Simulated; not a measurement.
## Run report: CuSi₃₂ (charge +1), nudged elastic band (part 1 of 3)

System: CuSi₃₂ (defect cell, 33 atoms in the cell, total charge +1).
Method: DFT PBE, scalar-relativistic, plane waves, PAW, no spin polarisation.

The structure derives from an entry of the Crystallography Open Database.

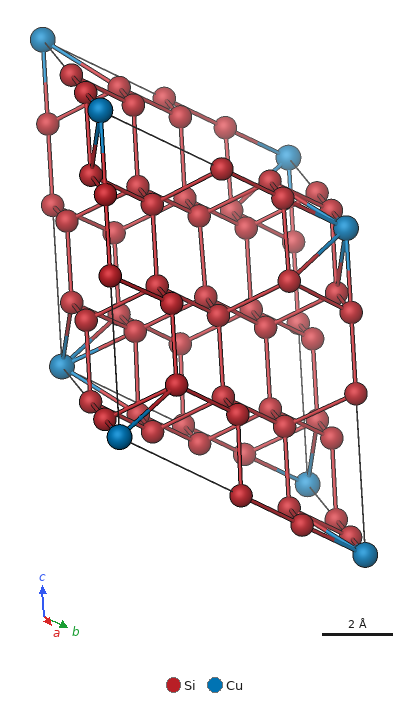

The structure as given in the input (ball-and-stick view of the cell of the calculation, seen slightly off an axis).

### Input file
```yaml
crystal:
  lattice:
    - [-5.4696767048, 5.4696767048, -5.4696767048]
    - [5.4696767048, 5.4696767048, 5.4696767048]
    - [5.4696767048, -5.4696767048, -5.4696767048]
  atoms:
    - { symbol: Si, position: [0.2498282284, 0.7492369121, 0.7492092531] }
    - { symbol: Si, position: [1.25711e-05, 9.9568e-06, 0.7433271913] }
    - { symbol: Si, position: [0.4993623834, 0.7500584323, 0.4993423162] }
    - { symbol: Si, position: [0.7492262605, 0.2498183405, 0.7492028113] }
    - { symbol: Si, position: [0.2506058979, 6.6051e-06, 0.5006479968] }
    - { symbol: Si, position: [0.4993986984, 0.4994015212, 0.7501475893] }
    - { symbol: Si, position: [4.1429e-06, 0.2506056463, 0.5006551607] }
    - { symbol: Si, position: [0.749384095, 0.7493861842, 0.2500099911] }
    - { symbol: Si, position: [0.500580062, 1.62419e-05, 0.2508238108] }
    - { symbol: Si, position: [0.7500628137, 0.4993705452, 0.499347401] }
    - { symbol: Si, position: [-4.1429e-06, 0.7423764811, -6.3089e-05] }
    - { symbol: Si, position: [0.2572376989, 0.2572343201, 0.257178389] }
    - { symbol: Si, position: [1.26808e-05, 0.5005769416, 0.2508317208] }
    - { symbol: Si, position: [0.7424147408, -9.7491e-06, -6.01891e-05] }
    - { symbol: Si, position: [0.5006449809, 0.2507749932, -1.05544e-05] }
    - { symbol: Si, position: [0.2507800004, 0.500638424, -1.00057e-05] }
    - { symbol: Si, position: [0.2499842995, 0.4999933949, 0.7499610989] }
    - { symbol: Si, position: [-4.08728e-05, 0.7485739197, 0.7487862188] }
    - { symbol: Si, position: [0.505755408, 0.5057549524, 0.5058158944] }
    - { symbol: Si, position: [0.7485754731, -4.73287e-05, 0.7487766814] }
    - { symbol: Si, position: [0.2500256009, 0.7500411179, 0.4999966578] }
    - { symbol: Si, position: [0.4999897013, 0.2499861842, 0.7499587695] }
    - { symbol: Si, position: [-2.0399e-05, -2.23176e-05, 0.4946262045] }
    - { symbol: Si, position: [0.7500110469, 0.5000397472, 0.2500036158] }
    - { symbol: Si, position: [0.5000363408, 0.7500127181, 0.2500019497] }
    - { symbol: Si, position: [0.7500378615, 0.2500298287, 0.4999980503] }
    - { symbol: Si, position: [-1.5372e-05, 0.4939226493, 5.10839e-05] }
    - { symbol: Si, position: [0.2511803566, -0.0001076997, 0.251273421] }
    - { symbol: Si, position: [-9.37475e-05, 0.2511855782, 0.2512873311] }
    - { symbol: Si, position: [0.7487248631, 0.7487098445, 4.10115e-05] }
    - { symbol: Si, position: [0.4939559257, -1.41112e-05, 4.99311e-05] }
    - { symbol: Si, position: [0.2513806609, 0.2513757082, 0.0001164365] }
    - { symbol: Cu, position: [-0.0005227548, -0.0005523849, 0.0009954276] }
total_charge: 1
basis:
  ecutwfc: 420
  xc_grid: 2
kpoints:
  mp_grid: { grid: [2, 2, 2], shift: [0.5, 0.5, 0.5] }
hamiltonian:
  xc: pbe
scf:
  occupations: { method: gaussian, width: 0.02 }
output:
  forces: true
neb:
  images: 5
  f_tol: 0.05
  max_iterations: 70
  order_check: false
  final_atoms:
    - { symbol: Si, position: [0.2500036158, 0.7499925689, 0.7499638686] }
    - { symbol: Si, position: [0.0001164365, -0.0012642244, 0.7487407283] }
    - { symbol: Si, position: [0.4946262045, 0.7446466035, 0.4946485221] }
    - { symbol: Si, position: [0.7487766814, 0.2502012083, 0.7488240101] }
    - { symbol: Si, position: [0.2500019497, -3.43911e-05, 0.4999892316] }
    - { symbol: Si, position: [0.4999966578, 0.4999710569, 0.74995554] }
    - { symbol: Si, position: [5.10839e-05, 0.2500664559, 0.5061284346] }
    - { symbol: Si, position: [0.7499610989, 0.7499767993, 0.2499677039] }
    - { symbol: Si, position: [0.4999980503, -3.98113e-05, 0.2499682216] }
    - { symbol: Si, position: [0.7499587695, 0.4999690682, 0.4999725853] }
    - { symbol: Si, position: [4.99311e-05, 0.7560940054, 6.40423e-05] }
    - { symbol: Si, position: [0.251273421, 0.2500930644, 0.2513811207] }
    - { symbol: Si, position: [4.10115e-05, 0.5013161484, 0.251331167] }
    - { symbol: Si, position: [0.7487862188, -0.0011729085, 0.0002122991] }
    - { symbol: Si, position: [0.5058158944, 0.2500604864, 6.0942e-05] }
    - { symbol: Si, position: [0.2512873311, 0.5013810787, 0.000101753] }
    - { symbol: Si, position: [0.2508317208, 0.50081904, 0.7502547792] }
    - { symbol: Si, position: [-1.05544e-05, 0.7493444647, 0.7492144524] }
    - { symbol: Si, position: [0.5006479968, 0.5000420989, 0.5006413918] }
    - { symbol: Si, position: [0.7433271913, -0.0066853798, 0.7433172346] }
    - { symbol: Si, position: [0.2500099911, 0.7506258961, 0.500623807] }
    - { symbol: Si, position: [0.4993423162, 0.2499799328, 0.749283884] }
    - { symbol: Si, position: [-1.00057e-05, -0.0007900061, 0.4993515703] }
    - { symbol: Si, position: [0.7501475893, 0.500748891, 0.2507460681] }
    - { symbol: Si, position: [0.5006551607, 0.7506510178, 0.2500495144] }
    - { symbol: Si, position: [0.7492028113, 0.2499765508, 0.4993844708] }
    - { symbol: Si, position: [-6.01891e-05, 0.50752507, -5.044e-05] }
    - { symbol: Si, position: [0.2508238108, 0.0002437489, 0.2508075689] }
    - { symbol: Si, position: [-6.3089e-05, 0.2499410539, 0.2575604299] }
    - { symbol: Si, position: [0.7492092531, 0.7493810247, -2.76591e-05] }
    - { symbol: Si, position: [0.499347401, -0.0007154127, -2.31442e-05] }
    - { symbol: Si, position: [0.257178389, 0.2499406901, -5.59311e-05] }
    - { symbol: Cu, position: [0.0009954276, 0.2515181824, 0.0015478125] }
```

Command:
```bash
dft run input.yaml --threads 4 --pin off --max-ram 10240MiB --backend cpu --events-out ev --progress --plain --runs-dir out
```

### Log
```
Warning: neb: disabling space-group detection — the band's intermediate images generally break the endpoint symmetry, so no spatial operation reduces the k-mesh or symmetrises the density, except that a semilocal band can use its path's symmetry ahead of convergence; time reversal is kept, so that k and −k are solved as one point where they differ and the mesh holds both, and exact exchange and, on two spinor components, a DFT+U term hold to it where the run has them: on two components no moment then forms, and a state that bears one, which a typed moment (crystal.atoms[].spin; refused beside efield: under a hybrid functional) reaches, can lie lower, under hf by electronvolts; crystal.symmetry.detect: false (a key that needs symmetry detection or time reversal refuses this as the deck is read) with time_reversal: false beside it drops time reversal too
Engine: dft, x86_64-unknown-linux-gnu
Pseudopotentials: kind: paw
Pseudopotential: Si, paw, valence charge 4, recommended cutoff 420 eV (normal), Si.paw
Pseudopotential: Cu, paw, valence charge 19, recommended cutoff 420 eV (normal), Cu.paw
Functional definition: PBE
  parameter kappa = 0.804
  parameter beta = 0.06672455060314922
  exchange = pbe_x(kappa = kappa, mu = beta*pi^2/3)
  correlation = pbe_c(beta = beta)
parallel-image band execution: 4 concurrent image workers
NEB image 0
Crystal: 33 atoms, lattice volume = 654.553 Å³
Basis set: ecut = 420 eV, 12839 PW (Γ), exchange–correlation on 128×128×128 points (8 copies of the dense FFT grid, shifted against one another)
Bands: 106, of which v1, the nominal top of the filled ones, is band 73 counted from 1 (72 counted from 0)
Symmetry: 1 space group operations
k-points: 4 of 8 (time reversal used)
Non-local potential: Si, projectors of the file, l = 0: 2, l = 1: 2, l = 2: 2
Non-local potential: Cu, projectors of the file, l = 0: 3, l = 1: 2, l = 2: 3, l = 3: 1
PAW form: soft (Blöchl's): semilocal exchange-correlation on the pseudo side does not see the compensation charge
PAW one-centre angular grid: Si, 110 points (default); XC on 64 Gauss nodes
PAW one-centre angular grid: Cu, 590 points (default); XC on 64 Gauss nodes
Initial density: superposition of atomic densities (neutral atoms scaled as one to the charged cell's electrons: chi_scale 0, normalization atom), corrected by the library's trained network
Initial wavefunctions: pseudopotential atomic-orbital guess
Functional: x = pbe(κ = 0.804, μ = 0.2195149727645171), c = pbe(β = 0.06672455060314922)
SCF iter   1: F=—  HF=-26977.400775 eV  |F-HF|=—  |Δ(HF+E_count)|=         —  Δρ=2.70e-2  dr2=4.95e0  ethr=1.77e-3  ⟨swp⟩=6.0  Hψ=1904  notcnv=0  defer=65
preconditioner: auto → Resta (q_TF=auto, 2.125 Å⁻¹)  ε∞=5.6  [insulator: Δε(μ)=1.137 eV  Ē_g=7.914 eV  σ=0.020 eV  W_gap=1.00  n_scr=86 (ndim 8)  ℏωp=17.0 eV  f_vac=0.000  D(μ)=0.00/eV (n_scr^D=0)  ε∞_Penn≈5.6]
SCF iter   2: F=—  HF=-26977.226283 eV  |F-HF|=—  |Δ(HF+E_count)|=   1.74e-1  Δρ=3.19e-2  dr2=4.15e0  ethr=1.77e-3  ⟨swp⟩=4.0  Hψ=900  notcnv=0  defer=101
SCF iter   3: F=—  HF=-26976.484855 eV  |F-HF|=—  |Δ(HF+E_count)|=   7.41e-1  Δρ=1.78e-3  dr2=9.05e-2  ethr=1.77e-3  ⟨swp⟩=2.0  Hψ=805  notcnv=0  defer=100
SCF iter   4: F=—  HF=-26976.531738 eV  |F-HF|=—  |Δ(HF+E_count)|=   4.69e-2  Δρ=1.13e-2  dr2=6.88e-1  ethr=6.20e-5  ⟨swp⟩=4.2  Hψ=674  notcnv=0  defer=107
SCF iter   5: F=—  HF=-26976.449862 eV  |F-HF|=—  |Δ(HF+E_count)|=   8.19e-2  Δρ=2.00e-3  dr2=1.81e-2  ethr=6.20e-5  ⟨swp⟩=3.0  Hψ=827  notcnv=0  defer=107
SCF iter   6: F=—  HF=-26976.452403 eV  |F-HF|=—  |Δ(HF+E_count)|=   2.54e-3  Δρ=5.56e-4  dr2=1.33e-3  ethr=1.24e-5  ⟨swp⟩=2.0  Hψ=506  notcnv=0  defer=107
SCF iter   7: F=—  HF=-26976.452219 eV  |F-HF|=—  |Δ(HF+E_count)|=   1.84e-4  Δρ=2.21e-4  dr2=2.79e-4  ethr=9.10e-7  ⟨swp⟩=2.0  Hψ=439  notcnv=0  defer=107
SCF iter   8: F=—  HF=-26976.452169 eV  |F-HF|=—  |Δ(HF+E_count)|=   4.98e-5  Δρ=1.99e-5  dr2=3.09e-6  ethr=1.91e-7  ⟨swp⟩=2.0  Hψ=474  notcnv=0  defer=107
SCF iter   9: F=—  HF=-26976.451888 eV  |F-HF|=—  |Δ(HF+E_count)|=   2.81e-4  Δρ=1.53e-6  dr2=2.01e-8  ethr=6.85e-11  ⟨swp⟩=3.0  Hψ=1594  notcnv=0
SCF iter  10: F=-26976.451888 eV  HF=-26976.451888 eV  |F-HF|=8.84e-10  |Δ(HF+E_count)|=   1.91e-8  Δρ=3.59e-7  dr2=1.27e-9  ethr=1.38e-11  ⟨swp⟩=1.2  Hψ=1071  notcnv=0
SCF 1 converged in 10 iterations: F = -26976.451888 eV  dr2 = 1.27e-9
  greatest PAW one-centre occupation: 1.000 electrons in one spin orbital (limit 2), on the Cu atom at site 32 (counted from 0), in its partial waves of l = 0
NSCF: frozen V_eff on 4 k-points
NEB image 6
SCF iter   1: F=—  HF=-26977.400754 eV  |F-HF|=—  |Δ(HF+E_count)|=         —  Δρ=2.70e-2  dr2=4.96e0  ethr=1.77e-3  ⟨swp⟩=6.0  Hψ=1896  notcnv=0  defer=65
SCF iter   2: F=—  HF=-26977.226341 eV  |F-HF|=—  |Δ(HF+E_count)|=   1.74e-1  Δρ=3.19e-2  dr2=4.16e0  ethr=1.77e-3  ⟨swp⟩=4.0  Hψ=900  notcnv=0  defer=101
SCF iter   3: F=—  HF=-26976.484858 eV  |F-HF|=—  |Δ(HF+E_count)|=   7.41e-1  Δρ=1.78e-3  dr2=9.05e-2  ethr=1.77e-3  ⟨swp⟩=2.0  Hψ=805  notcnv=0  defer=100
SCF iter   4: F=—  HF=-26976.531708 eV  |F-HF|=—  |Δ(HF+E_count)|=   4.69e-2  Δρ=1.13e-2  dr2=6.92e-1  ethr=6.20e-5  ⟨swp⟩=4.2  Hψ=676  notcnv=0  defer=107
SCF iter   5: F=—  HF=-26976.449848 eV  |F-HF|=—  |Δ(HF+E_count)|=   8.19e-2  Δρ=1.99e-3  dr2=1.80e-2  ethr=6.20e-5  ⟨swp⟩=3.0  Hψ=827  notcnv=0  defer=107
SCF iter   6: F=—  HF=-26976.452371 eV  |F-HF|=—  |Δ(HF+E_count)|=   2.52e-3  Δρ=5.42e-4  dr2=1.25e-3  ethr=1.24e-5  ⟨swp⟩=2.0  Hψ=506  notcnv=0  defer=107
SCF iter   7: F=—  HF=-26976.452203 eV  |F-HF|=—  |Δ(HF+E_count)|=   1.68e-4  Δρ=2.33e-4  dr2=3.08e-4  ethr=8.54e-7  ⟨swp⟩=2.0  Hψ=397  notcnv=0  defer=107
SCF iter   8: F=—  HF=-26976.452167 eV  |F-HF|=—  |Δ(HF+E_count)|=   3.55e-5  Δρ=2.39e-5  dr2=4.32e-6  ethr=2.11e-7  ⟨swp⟩=2.0  Hψ=474  notcnv=0  defer=107
SCF iter   9: F=—  HF=-26976.451888 eV  |F-HF|=—  |Δ(HF+E_count)|=   2.79e-4  Δρ=1.47e-6  dr2=1.83e-8  ethr=6.85e-11  ⟨swp⟩=3.0  Hψ=1582  notcnv=0
SCF iter  10: F=-26976.451888 eV  HF=-26976.451888 eV  |F-HF|=9.53e-10  |Δ(HF+E_count)|=   1.91e-8  Δρ=3.53e-7  dr2=1.35e-9  ethr=1.26e-11  ⟨swp⟩=2.0  Hψ=1100  notcnv=0
SCF 2 converged in 10 iterations: F = -26976.451888 eV  dr2 = 1.35e-9
[... from here on the iterations of each SCF are left out, up to the last one ...]
NSCF: frozen V_eff on 4 k-points
NEB end point (image 0): max|allowed force component| = 9.263e-3 eV/Å (the criterion of neb.relax_end_points is 1.000e-2)
NEB end point (image 6): max|allowed force component| = 9.263e-3 eV/Å (the criterion of neb.relax_end_points is 1.000e-2)
NEB image 1
preconditioner: auto → Resta (q_TF=auto, 2.125 Å⁻¹)  ε∞=5.6  [insulator: Δε(μ)=1.130 eV  Ē_g=7.934 eV  σ=0.020 eV  W_gap=1.00  n_scr=86 (ndim 8)  ℏωp=17.0 eV  f_vac=0.000  D(μ)=0.00/eV (n_scr^D=0)  ε∞_Penn≈5.6]
SCF 3 converged in 10 iterations: F = -26976.348677 eV  dr2 = 1.31e-9
NEB image 2
preconditioner: auto → Resta (q_TF=auto, 2.125 Å⁻¹)  ε∞=5.6  [insulator: Δε(μ)=1.124 eV  Ē_g=7.966 eV  σ=0.020 eV  W_gap=1.00  n_scr=86 (ndim 8)  ℏωp=17.0 eV  f_vac=0.000  D(μ)=0.00/eV (n_scr^D=0)  ε∞_Penn≈5.6]
SCF 4 converged in 10 iterations: F = -26976.205646 eV  dr2 = 4.57e-8
NEB image 3
preconditioner: auto → Resta (q_TF=auto, 2.125 Å⁻¹)  ε∞=5.6  [insulator: Δε(μ)=1.126 eV  Ē_g=7.980 eV  σ=0.020 eV  W_gap=1.00  n_scr=86 (ndim 8)  ℏωp=17.0 eV  f_vac=0.000  D(μ)=0.00/eV (n_scr^D=0)  ε∞_Penn≈5.6]
SCF 5 converged in 10 iterations: F = -26976.131196 eV  dr2 = 3.49e-8
NEB image 4
SCF 6 converged in 10 iterations: F = -26976.205732 eV  dr2 = 3.46e-8
NEB image 5
SCF 7 converged in 10 iterations: F = -26976.348782 eV  dr2 = 1.09e-9
NEB iter   1: max|band force component| = 1.096e0 eV/Å  barrier→ = 0.3207 eV  barrier← = 0.3207 eV  Δτ_max = 0.0399 Å  (70 SCF iters)
NEB image 1
Initial density: handed on by an earlier stage of this run
Initial wavefunctions: those handed on with the density
preconditioner: auto → Resta (q_TF=auto, 2.125 Å⁻¹)  ε∞=5.8  [insulator: Δε(μ)=1.144 eV  Ē_g=7.756 eV  σ=0.020 eV  W_gap=1.00  n_scr=86 (ndim 8)  ℏωp=17.0 eV  f_vac=0.000  D(μ)=0.00/eV (n_scr^D=0)  ε∞_Penn≈5.8]
SCF 8 converged in 8 iterations: F = -26976.396785 eV  dr2 = 4.36e-9
NEB image 2
preconditioner: auto → Resta (q_TF=auto, 2.125 Å⁻¹)  ε∞=5.8  [insulator: Δε(μ)=1.121 eV  Ē_g=7.780 eV  σ=0.020 eV  W_gap=1.00  n_scr=86 (ndim 8)  ℏωp=17.0 eV  f_vac=0.000  D(μ)=0.00/eV (n_scr^D=0)  ε∞_Penn≈5.8]
SCF 9 converged in 8 iterations: F = -26976.331448 eV  dr2 = 8.52e-9
NEB image 3
preconditioner: auto → Resta (q_TF=auto, 2.125 Å⁻¹)  ε∞=5.8  [insulator: Δε(μ)=1.106 eV  Ē_g=7.790 eV  σ=0.020 eV  W_gap=1.00  n_scr=86 (ndim 8)  ℏωp=17.0 eV  f_vac=0.000  D(μ)=0.00/eV (n_scr^D=0)  ε∞_Penn≈5.8]
SCF 10 converged in 8 iterations: F = -26976.301482 eV  dr2 = 1.11e-8
NEB image 4
SCF 11 converged in 8 iterations: F = -26976.331436 eV  dr2 = 8.47e-9
NEB image 5
preconditioner: auto → Resta (q_TF=auto, 2.125 Å⁻¹)  ε∞=5.8  [insulator: Δε(μ)=1.143 eV  Ē_g=7.756 eV  σ=0.020 eV  W_gap=1.00  n_scr=86 (ndim 8)  ℏωp=17.0 eV  f_vac=0.000  D(μ)=0.00/eV (n_scr^D=0)  ε∞_Penn≈5.8]
SCF 12 converged in 8 iterations: F = -26976.396753 eV  dr2 = 4.25e-9
NEB iter   2: max|band force component| = 4.282e-1 eV/Å  barrier→ = 0.1504 eV  barrier← = 0.1504 eV  CI = image 3  Δτ_max = 0.0260 Å  (40 SCF iters)
NEB image 1
preconditioner: auto → Resta (q_TF=auto, 2.125 Å⁻¹)  ε∞=5.8  [insulator: Δε(μ)=1.139 eV  Ē_g=7.750 eV  σ=0.020 eV  W_gap=1.00  n_scr=86 (ndim 8)  ℏωp=17.0 eV  f_vac=0.000  D(μ)=0.00/eV (n_scr^D=0)  ε∞_Penn≈5.8]
SCF 13 converged in 6 iterations: F = -26976.406187 eV  dr2 = 9.13e-9
NEB image 2
preconditioner: auto → Resta (q_TF=auto, 2.125 Å⁻¹)  ε∞=5.8  [insulator: Δε(μ)=1.107 eV  Ē_g=7.769 eV  σ=0.020 eV  W_gap=1.00  n_scr=86 (ndim 8)  ℏωp=17.0 eV  f_vac=0.000  D(μ)=0.00/eV (n_scr^D=0)  ε∞_Penn≈5.8]
SCF 14 converged in 7 iterations: F = -26976.353814 eV  dr2 = 9.69e-8
```

Timing: the PBE path search behind this (33 atoms in its input) needed 2.8 min of wall time on 4 threads of Intel Xeon Platinum 8488C (Sapphire Rapids), with a peak memory of 3.1 GiB. The host was shared, so the time is rough. The program was a development build.
